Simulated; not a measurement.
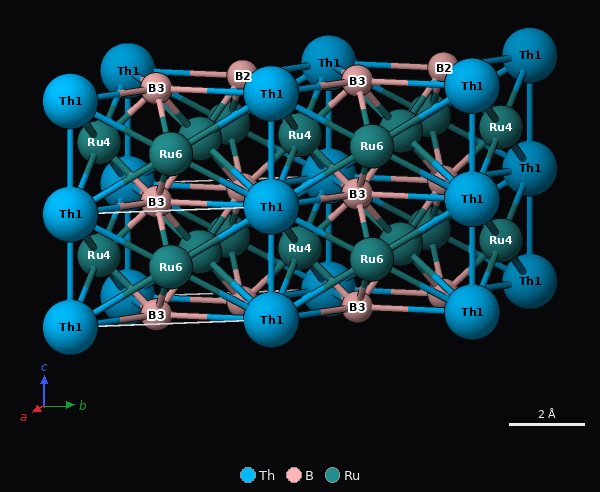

The structure (ball-and-stick view of the cell of the calculation, repeated 1 × 2 × 2, seen slightly off an axis; atoms are numbered from 1 in the order of the input).

**Density-of-states calculation of ThRu₃B₂**

System: ThRu₃B₂ (P6/mmm, 6 atoms in the cell).
Method: DFT PBE, scalar-relativistic, plane waves, PAW, no spin polarisation.

The structure derives from an entry of the Crystallography Open Database. It belongs to a series of runs on one base structure; here: no spin, no U: the state that is screened. Figures and captions count atoms from 1; the log counts them from 0 in places.

Input file
```yaml
crystal:
  lattice:
    - [5.5355618468, 0.0, 0.0]
    - [-2.7677809234, 4.7939371836, 0.0]
    - [0.0, 0.0, 3.0616190348]
  atoms:
    - { symbol: Th, position: [0.0, 0.0, 0.0] }
    - { symbol: B, position: [0.3333333333, 0.6666666667, 0.0] }
    - { symbol: B, position: [0.6666666667, 0.3333333333, 0.0] }
    - { symbol: Ru, position: [0.5, 0.0, 0.5] }
    - { symbol: Ru, position: [0.5, 0.5, 0.5] }
    - { symbol: Ru, position: [0.0, 0.5, 0.5] }
basis:
  ecutwfc: 420
  ecutrho_ratio: 4
kpoints:
  mp_grid: { grid: [4, 4, 4] }
hamiltonian:
  xc: pbe
scf:
  occupations: { method: gaussian, width: 0.05 }
  n_extra_bands: 38
output:
  forces: true
  stress: true
  eigenvalues: true
  populations: true
  hubbard: { sites: [{ species: Th, l: f }] }
  dos: { projected: true, de: 0.02 }
  write_density: true
  write_potential: true
  elf: true
  volumetric_format: npy
```

Launch command:
```bash
dft run input.yaml --threads 8 --pin off --max-ram 12288MiB --backend cpu --events-out ev --progress --plain --runs-dir out
```

What the program printed
```
Th: projections on atomic orbitals take those of the free atom [Xe 4f14 5d10] 5f0 6s2 6p6 6d2 7s2, of charge +0.00 (hamiltonian.pseudopotentials.projection_atoms); the dataset's partial waves leave at most 9.8e-5 of an orbital's norm unspanned inside its sphere
scf.n_extra_bands = 38 over 33 filled bands (N_el = 66.0): the run solves 71 bands
Engine: dft, aarch64-unknown-linux-gnu
Pseudopotentials: kind: paw
Pseudopotential: Th, paw, valence charge 12, recommended cutoff 420 eV (normal), Th.paw
Pseudopotential: B, paw, valence charge 3, recommended cutoff 420 eV (normal), B.paw
Pseudopotential: Ru, paw, valence charge 16, recommended cutoff 420 eV (normal), Ru.paw
Functional definition: PBE
  parameter kappa = 0.804
  parameter beta = 0.06672455060314922
  exchange = pbe_x(kappa = kappa, mu = beta*pi^2/3)
  correlation = pbe_c(beta = beta)
Crystal: 6 atoms, lattice volume = 81.247 Å³
Basis set: ecut = 420 eV, 1571 PW (Γ), exchange–correlation on 80×80×48 points (8 copies of the dense FFT grid, shifted against one another)
Bands: 71, of which v1, the nominal top of the filled ones, is band 33 counted from 1 (32 counted from 0)
Symmetry: 24 space group operations
Space group: P6/mmm (ITA 191), of the structure as read, at distance tolerance 4.3e-5 Å
k-points: 12 of 64
Non-local potential: Th, projectors of the file, l = 0: 3, l = 1: 2, l = 2: 2, l = 3: 3
Non-local potential: B, projectors of the file, l = 0: 2, l = 1: 2, l = 2: 1
Non-local potential: Ru, projectors of the file, l = 0: 3, l = 1: 2, l = 2: 2, l = 3: 1
PAW form: soft (Blöchl's): semilocal exchange-correlation on the pseudo side does not see the compensation charge
PAW one-centre angular grid: Th, 590 points (default); XC on 64 Gauss nodes
PAW one-centre angular grid: B, 110 points (default); XC on 64 Gauss nodes
PAW one-centre angular grid: Ru, 590 points (default); XC on 64 Gauss nodes
Initial density: superposition of atomic densities (neutral atoms: chi_scale 0, normalization atom), corrected by the library's trained network
Initial wavefunctions: pseudopotential atomic-orbital guess
Functional: x = pbe(κ = 0.804, μ = 0.2195149727645171), c = pbe(β = 0.06672455060314922)
SCF iter   1: F=—  HF=-31184.570728 eV  |F-HF|=—  |Δ(HF+E_count)|=         —  Δρ=7.95e-3  dr2=2.97e-2  ethr=1.77e-3  ⟨swp⟩=4.9  Hψ=3277  notcnv=0  defer=212
preconditioner: auto → Kerker (q_TF=auto, 2.635 Å⁻¹)  [metal: Δε(μ)=0.024 eV  Ē_g=15.751 eV  σ=0.050 eV  W_gap=0.27  n_scr=32 (ndim 8)  ℏωp=26.1 eV  f_vac=0.000  D(μ)=4.54/eV (n_scr^D=44)]
SCF iter   2: F=—  HF=-31184.566867 eV  |F-HF|=—  |Δ(HF+E_count)|=   3.86e-3  Δρ=3.79e-3  dr2=7.56e-3  ethr=4.50e-5  ⟨swp⟩=2.2  Hψ=1161  notcnv=0  defer=319
SCF iter   3: F=—  HF=-31184.565189 eV  |F-HF|=—  |Δ(HF+E_count)|=   1.68e-3  Δρ=7.47e-4  dr2=2.88e-4  ethr=1.15e-5  ⟨swp⟩=2.3  Hψ=721  notcnv=0  defer=319
SCF iter   4: F=—  HF=-31184.565132 eV  |F-HF|=—  |Δ(HF+E_count)|=   5.70e-5  Δρ=1.40e-4  dr2=1.89e-5  ethr=4.37e-7  ⟨swp⟩=2.2  Hψ=723  notcnv=0  defer=319
SCF iter   5: F=—  HF=-31184.565120 eV  |F-HF|=—  |Δ(HF+E_count)|=   1.24e-5  Δρ=4.12e-5  dr2=1.23e-6  ethr=2.86e-8  ⟨swp⟩=2.0  Hψ=702  notcnv=0  defer=319
SCF iter   6: F=—  HF=-31184.565120 eV  |F-HF|=—  |Δ(HF+E_count)|=   2.16e-7  Δρ=1.15e-5  dr2=1.55e-7  ethr=1.52e-10  ⟨swp⟩=17.0  Hψ=6957  notcnv=0
SCF iter   7: F=-31184.565120 eV  HF=-31184.565120 eV  |F-HF|=5.78e-9  |Δ(HF+E_count)|=   8.52e-9  Δρ=4.46e-6  dr2=9.91e-9  ethr=1.52e-10  ⟨swp⟩=7.1  Hψ=3058  notcnv=0
SCF 1 converged in 7 iterations: F = -31184.565120 eV  dr2 = 9.91e-9
  greatest PAW one-centre occupation: 0.998 electrons in one spin orbital (limit 2), on the Ru atom at site 5 (counted from 0), in its partial waves of l = 0
SCF converged after 7 iterations
Free energy (F): -31184.565120 eV
Harris-Foulkes:  -31184.565120 eV  (|F-HF|=5.78e-9)
Internal energy: -31184.558088 eV  (E = F + TS)
E sigma→0 (E₀):  -31184.561604 eV
Entropy (-TS):   -0.007031 eV (-1.172 meV/atom)
Fermi energy:    19.491048 eV
--- Per-component energies (eV) ---
  E_band       = -200.360042
  E_kinetic    = 1870.768095
  E_local      = -5198.706034  (includes V_loc(G=0)·N_el)
  E_nonlocal   = 1214.098065
  E_hartree    = 1803.807284
  E_xc         = -1027.447254
  E_vxc        = -975.292782  (∫ρ·V_xc dr)
  E_paw        = -22589.697024  (= ΣΔE_a)
  E_vpaw       = -718.842495  (= ΣTr[D̂ρ^β])
  E_aug_tail   = -0.000550  (compensation charges beyond the density's cutoff)
  E_ewald      = -7257.380672
  E_smearing   = -0.007031  (= −TS)
  E_closure    = 0.000000  (closes the sum)
  Σ components = -31184.565120   (vs F -31184.565120, Δ=0.00e0)
--- Forces (eV/Å), atoms counted from 1 ---
  atom   1  Th     0.00000000     0.00000000     0.00000000
  atom   2  B     -0.00000000     0.00000000     0.00000000
  atom   3  B      0.00000000    -0.00000000     0.00000000
  atom   4  Ru     0.00000000     0.00000000     0.00000000
  atom   5  Ru     0.00000000    -0.00000000     0.00000000
  atom   6  Ru    -0.00000000     0.00000000     0.00000000
  max |Σ_I F_I| component: 1.68e-29 eV/Å
--- Stress (GPa, compression-positive) ---
        4.014974       0.000000       0.000000
        0.000000       4.014974       0.000000
        0.000000       0.000000      -2.989952
  P = ⅓ Tr σ = 1.6800 GPa (16.800 kbar)
--- Band table (eV; the first three rows and the last of 12) ---
  k-point 0: bands = ["-52.8921", "-52.8288", "-52.8288", "-23.3800", "-22.9581", "-22.9524", "-22.9524", "-22.8867", "-22.8867", "-22.6269", "-22.6269", "-22.5035", "-19.3902", "2.4783", "2.4783", "4.4210", "9.3364", "13.4488", "13.4488", "13.6663", "14.6246", "14.7357", "15.1484", "16.0677", "16.0677", "17.7016", "17.7016", "18.4917", "18.4917", "19.4725", "19.4725", "19.6970", "19.7043", "19.7043", "19.8962", "21.2402", "21.2402", "21.3136", "21.3588", "22.4524", "22.6894", "22.6894", "22.8825", "22.9883", "22.9883", "23.7212", "27.1602", "27.1602", "27.4734", "27.4734", "27.6372", "27.6372", "27.9646", "29.8657", "30.3062", "33.3403", "33.8141", "33.8141", "34.2529", "34.4794", "34.4794", "34.6372", "34.8197", "34.8197", "35.9139", "39.3760", "39.3760", "40.2125", "40.2125", "40.4786", "44.5743"]
  k-point 1: bands = ["-52.8862", "-52.8231", "-52.8231", "-23.3690", "-23.0469", "-22.9671", "-22.9671", "-22.9421", "-22.9421", "-22.6193", "-22.6193", "-22.4972", "-19.1806", "2.1388", "2.7238", "2.7238", "10.3632", "11.8212", "14.4669", "14.5744", "14.5744", "15.9664", "15.9664", "16.5617", "16.6258", "16.6258", "16.7820", "18.4430", "18.4430", "18.6782", "18.6782", "18.8306", "19.9704", "19.9704", "20.4850", "21.3881", "21.6402", "21.9867", "21.9867", "22.6136", "22.6136", "22.9304", "22.9304", "22.9410", "23.0786", "24.9723", "25.5160", "25.5160", "26.7966", "26.7966", "27.3312", "27.9083", "30.4416", "30.4416", "31.4064", "31.4064", "33.3938", "33.5507", "34.8975", "34.8975", "34.9231", "35.2770", "35.2863", "35.2863", "38.0369", "39.1665", "39.1665", "39.4227", "41.8987", "41.8987", "43.0393"]
  k-point 2: bands = ["-52.8802", "-52.8174", "-52.8174", "-23.3580", "-23.1342", "-23.0466", "-23.0466", "-22.9318", "-22.9318", "-22.6117", "-22.6117", "-22.4908", "-18.9582", "0.4470", "2.9848", "2.9848", "10.9547", "12.4122", "12.9605", "15.1001", "15.1001", "15.9398", "15.9398", "17.1736", "17.6162", "17.6162", "18.0061", "18.2026", "18.2139", "18.2139", "18.2761", "18.2761", "18.8683", "18.8683", "20.3008", "20.6471", "20.6471", "21.4177", "22.6097", "22.9501", "22.9501", "22.9723", "23.4761", "23.5961", "23.5961", "24.7498", "25.9421", "25.9421", "26.3389", "27.7029", "27.7029", "29.4411", "29.4411", "31.0558", "31.0558", "31.9068", "32.3545", "32.3545", "34.0320", "34.5788", "35.4209", "35.4209", "35.7334", "37.5956", "38.3884", "39.5857", "40.0074", "40.2704", "41.3572", "41.3572", "42.5773"]
  k-point 11: bands = ["-52.8594", "-52.8384", "-52.8174", "-23.1963", "-23.1036", "-23.0749", "-23.0474", "-23.0368", "-22.8608", "-22.6907", "-22.6099", "-22.5530", "-18.9630", "0.5035", "3.0178", "3.0315", "11.4902", "12.3129", "13.5893", "14.6912", "15.0700", "15.5204", "15.5342", "16.0264", "16.3061", "16.7672", "16.9698", "17.6929", "18.4264", "18.7699", "18.8478", "19.1496", "19.8466", "20.2041", "20.3870", "20.4878", "21.2075", "21.6235", "22.2760", "22.7403", "23.4244", "23.6434", "23.6675", "23.6676", "23.8580", "24.9448", "25.1078", "25.8608", "26.5796", "26.7020", "27.3480", "28.2181", "30.6214", "30.9424", "31.9969", "32.2326", "33.1807", "33.4093", "33.9107", "33.9856", "34.7377", "35.7942", "36.0645", "36.7853", "37.4214", "38.6918", "39.5856", "40.2386", "41.8562", "42.3262", "42.9378"]
--- Löwdin populations: 6 sites ---
  site symbol       q [e]
     0     Th     11.8145
     1      B      3.5555
     2      B      3.5555
     3     Ru     15.6332
     4     Ru     15.6332
     5     Ru     15.6332
  spilling = 0.002649 (of n_electrons = 66.000000)
--- Occupation matrices: 1 shell (Löwdin-built; ε = 2.00e-2, provisional) ---
  Th0 f_5F: site group D6h (6/mmm)
  Th0 f_5F -      Tr n = 0.3563  λ = 0.032 0.045 0.045 0.046 0.060 0.064 0.064  [7× z3 0.14 E1u(0.29)]
  Tr n, λ and their labels are of the run-group-symmetrised matrices; stabiliser: 48 of 48 elements of G0×{1,Θ} (closed), max defect 2.7e-16 at τ = 4.2e-3
```

File populations.tsv
```
# site	symbol	l	j	q
# orbitals = lowdin
# n_electrons = 66.000000
# spilling = 0.002649
# projection_atom_Th: [Xe 4f14 5d10] 5f0 6s2 6p6 6d2 7s2
0	Th	0_6S	-	1.867825
0	Th	0_7S	-	0.536985
0	Th	1_6P	-	5.844697
0	Th	2_6D	-	2.852494
0	Th	3_5F	-	0.712508
1	B	0_2S	-	1.042055
1	B	1_2P	-	2.513461
2	B	0_2S	-	1.042055
2	B	1_2P	-	2.513461
3	Ru	0_4S	-	1.928132
3	Ru	0_5S	-	0.508590
3	Ru	1_4P	-	5.979310
3	Ru	2_4D	-	7.217178
4	Ru	0_4S	-	1.928132
4	Ru	0_5S	-	0.508590
4	Ru	1_4P	-	5.979310
4	Ru	2_4D	-	7.217178
5	Ru	0_4S	-	1.928132
5	Ru	0_5S	-	0.508590
5	Ru	1_4P	-	5.979310
5	Ru	2_4D	-	7.217178
```

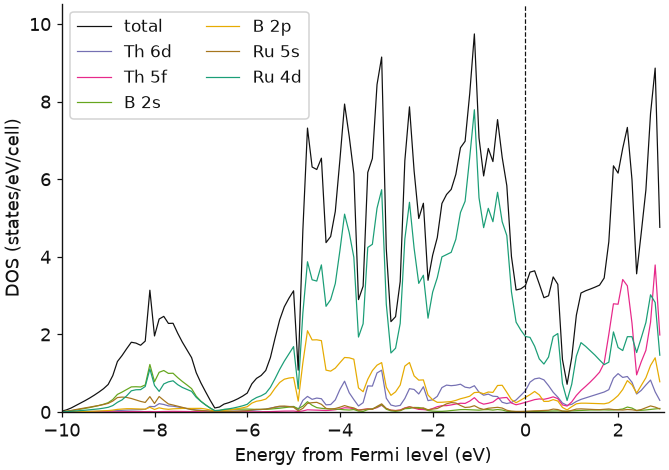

Density of states (projected on Löwdin-orthogonalised atomic shells), with energies from the Fermi level. There are states at the Fermi level: a metal at this level of theory.

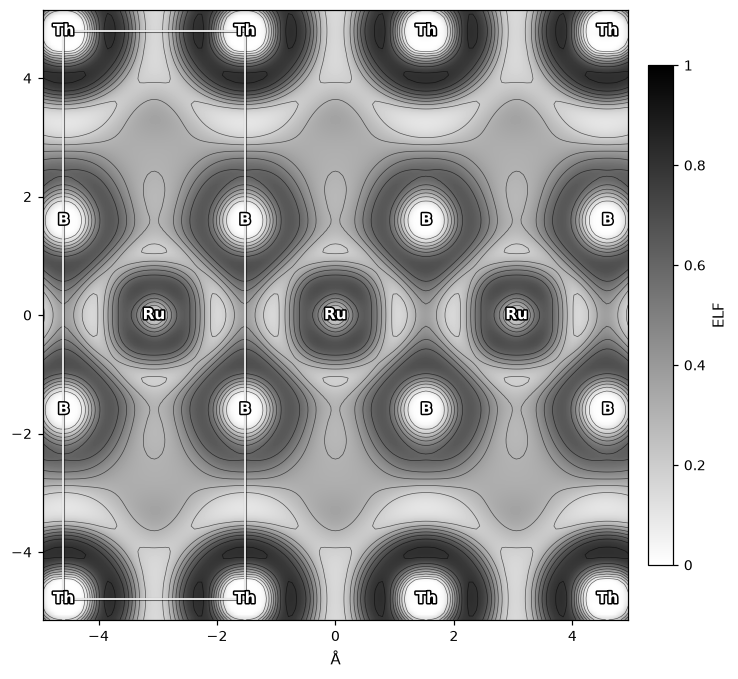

Electron localisation function on the (110) plane of the conventional cell. Atoms in the plane: Th, B and Ru. B–Ru (2.21 Å): the ELF is about 0.30 at the midpoint. Th–Th (3.06 Å): the ELF is about 0.15 at the midpoint; no localised pair between them. Th–B (3.20 Å): the ELF is about 0.10 at the midpoint; no shared pair; the contact is polar. The strong features right at Th and Ru lie inside the PAW spheres (semicore, d or f shells) and say nothing about bonding. Core electrons are frozen (PAW), so the fields are smoothed inside the atomic spheres.

Key numbers

| quantity | value |
| --- | --- |
| outcome | converged |
| space group (tolerance 0.01 Å) | P6/mmm (191) |
| electrons treated | 66 |
| free energy | −31184.5651 eV |
| Fermi energy | 19.491 eV |
| gap on the k-point mesh | none (metallic) |
| pressure | 1.68 GPa |
| largest force (length of the vector) | under 0.001 eV/Å |
| hardware | 8 threads of Arm Neoverse V1, 24 GiB of memory available, shared host |
| wall time | 1.3 s (CPU time 7.5 s) |
| peak memory | 0.54 GiB |

Notes

Spin–orbit coupling is left out, which matters for Th. The k-point mesh is coarse for a cell of this size, so the results may not be converged.
